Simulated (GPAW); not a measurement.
# TaS₂: near-edge structure at the S K edge

TaS₂, trigonal, space group R3̄m (No. 166); a = 3.320 Å and c = 18.290 Å. The nearest neighbours of the S atom in question are three Ta at 2.45 Å. GPAW gave the spectrum, with LDA and dipole transitions into the empty bands. One of the 9 atoms of the repeated cell carries a core hole, and the excited electron sits in the lowest empty state. The lines are broadened by a Gaussian of 0.9 eV full width that widens to 3.5 eV at 25 eV.

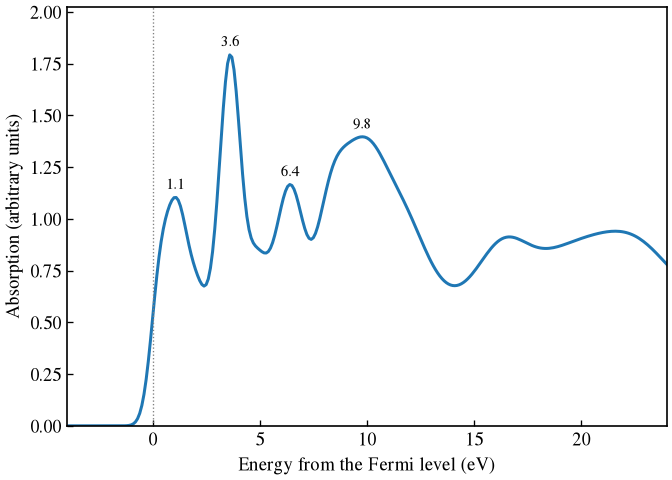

A K edge shows transitions from the 1s level into empty p states on the absorbing atom. The strongest maximum lies 3.6 eV above the Fermi level, with others at 1.1 eV, 6.4 eV, 9.8 eV, 16.6 eV and 21.6 eV. Half of the greatest height is reached at 0.4 eV. Only 5.8 Å part a hole from its images, so a larger cell could change the shape somewhat. This is not the usual form of TaS₂, which has the space group P6₃/mmc.

Unless a measurement is named, the values are calculated.

What the underlying runs cost (GPAW, LDA, TaS2, cutoff 430 eV), all on 4 MPI ranks of Intel Xeon 6975P-C (Granite Rapids), shared host:

| run | atoms | k-mesh | spectrum's k-mesh | empty bands | core hole | wall time |
| --- | --- | --- | --- | --- | --- | --- |
| SCF | 3 | 9×9×9 | – | – | – | 28 s |
| core-level spectrum | 9 | 4×4×4 | 5×5×4 | 122 | XCH | 83 s |
